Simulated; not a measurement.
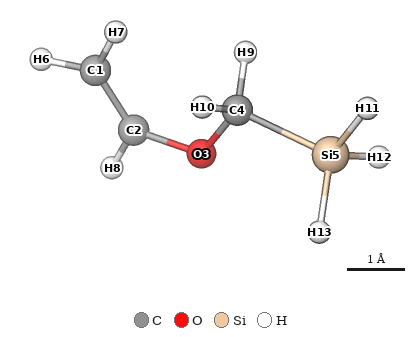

The input geometry (ball-and-stick view, seen at a tilt; atoms are numbered from 1 in the order of the input).

# Single-point calculation of C$_{3}$H$_{8}$OSi

C$_{3}$H$_{8}$OSi, computed with RKS PBE0-D4/def2-TZVPP.

The geometry comes from this level: PBE0-D4/def2-TZVP.

Input:
```yaml
crystal:
  periodic: [false, false, false]
  atoms:
    - {symbol: C, position_ang: [-1.840162, 1.478095, 0.044917]}
    - {symbol: C, position_ang: [-1.740342, 0.188344, 0.348405]}
    - {symbol: O, position_ang: [-0.643983, -0.593086, 0.296039]}
    - {symbol: C, position_ang: [0.557737, 0.021603, -0.133209]}
    - {symbol: Si, position_ang: [1.931990, -1.273006, -0.114738]}
    - {symbol: H, position_ang: [-2.802510, 1.960415, 0.142619]}
    - {symbol: H, position_ang: [-1.007803, 2.077529, -0.296710]}
    - {symbol: H, position_ang: [-2.592831, -0.389611, 0.689148]}
    - {symbol: H, position_ang: [0.435724, 0.435317, -1.143605]}
    - {symbol: H, position_ang: [0.814676, 0.860870, 0.527547]}
    - {symbol: H, position_ang: [3.184483, -0.611118, -0.567895]}
    - {symbol: H, position_ang: [1.601237, -2.388220, -1.037192]}
    - {symbol: H, position_ang: [2.122284, -1.801833, 1.259373]}
basis:
  gaussian: {orbitals: def2-TZVPP}
hamiltonian: {xc: pbe0, dispersion: d4}
output: {orbitals: {seedname: orbitals}}
```

Launch command:
```bash
dft run in.yaml --threads 4 --pin off --events-out ev --progress --plain --max-ram 10444MiB
```

Log:
```
Functional definition: PBE0
  name "PBE0"
  cite "Adamo & Barone, J. Chem. Phys. 110, 6158 (1999) doi:10.1063/1.478522"
  cite "Perdew, Burke & Ernzerhof, Phys. Rev. Lett. 77, 3865 (1996) doi:10.1103/PhysRevLett.77.3865"
  parent pbe
  parameter a = 0.25
  parameter kappa = 0.804
  parameter beta = 0.06672455060314922
  exchange = (1 - a)*pbe_x(kappa = kappa, mu = beta*pi^2/3) + a*exact_x
  correlation = pbe_c(beta = beta)
1454 factors; their error is unknown
mean field evaluation 1: about -13151.0034 eV, gradient 5.4e1 eV
mean field evaluation 2: about -13149.8261 eV, gradient 5.7e1 eV
mean field evaluation 4: about -13157.6078 eV, gradient 3.2e0 eV
mean field evaluation 8: about -13157.6278 eV, gradient 6.9e-2 eV
mean field evaluation 16: about -13157.6450 eV, gradient 3.9e-5 eV
mean field -13157.64503135 eV, -483.5345363298 hartree, gradient 3.9e-5 eV, S^2 0.000000; 0 other end points of the search recorded, 0 dependent functions left out
reference -13157.64506751 eV, -483.5345376589 hartree; 24, 24 occupied and 254, 254 virtual orbitals, 1454 factors
Total energy: -13157.85560271 eV, -483.5422746848 hartree
```

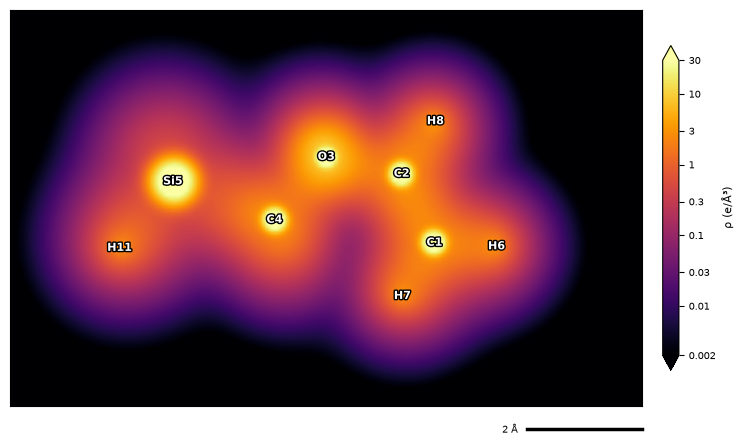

Electron density on the plane of atoms O3, C4 and Si5. Atoms in the plane: C, O, Si and H. C–C (1.33 Å): ρ at the midpoint is about 2.4 e/Å³. C–O (1.35 Å): ρ at the midpoint is about 2.4 e/Å³, with its minimum of 2 e/Å³ about 0.5 Å from C. C–Si (1.89 Å): ρ at the midpoint is about 0.97 e/Å³. C–O (1.42 Å): ρ at the midpoint is about 2 e/Å³, with its minimum of 1.7 e/Å³ about 0.5 Å from C.

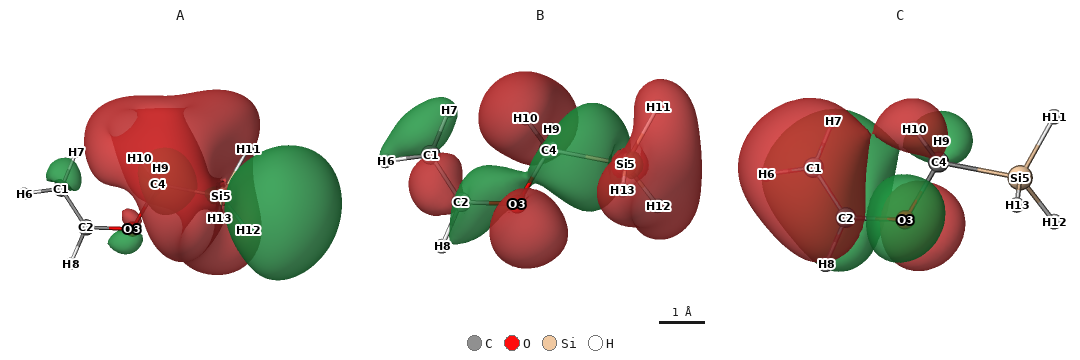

Three frontier orbitals at ±0.06 Å⁻³ᐟ² (green and red are the two phases). B is the HOMO−1 (−8.94 eV). By Hirshfeld shares it lies mainly on C4 (30 %), O3 (20 %) and Si5 (20 %). C is the HOMO (−6.84 eV). A is the LUMO (0.61 eV). Its weight (Hirshfeld) is mainly on Si5 (50 %) and C4 (10 %). The HOMO–LUMO gap is 7.45 eV between the orbital energies.

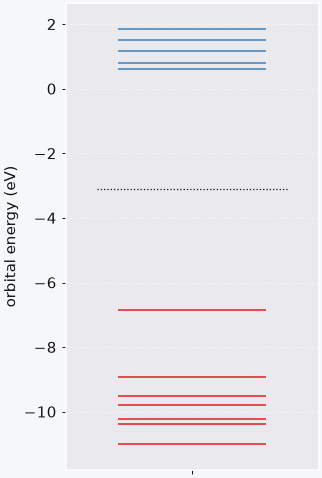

Orbital energies near the frontier; the dotted line parts filled from empty levels, and levels within 0.02 eV of each other stand side by side. Highest filled −6.84 eV, lowest empty 0.61 eV, 7.45 eV apart.

Results in brief:

- outcome: converged
- total energy: −13157.8556 eV
- mean-field energy: −13157.6451 eV
- dispersion energy: −0.2105 eV
- SCF solution under orbital rotations: stable
- HOMO: −6.84 eV
- LUMO: 0.61 eV
- hardware: 4 threads of Arm Neoverse V2, 23 GiB of memory available, shared host
- wall time: 4.8 s (CPU time 13 s)
- peak memory: 0.66 GiB
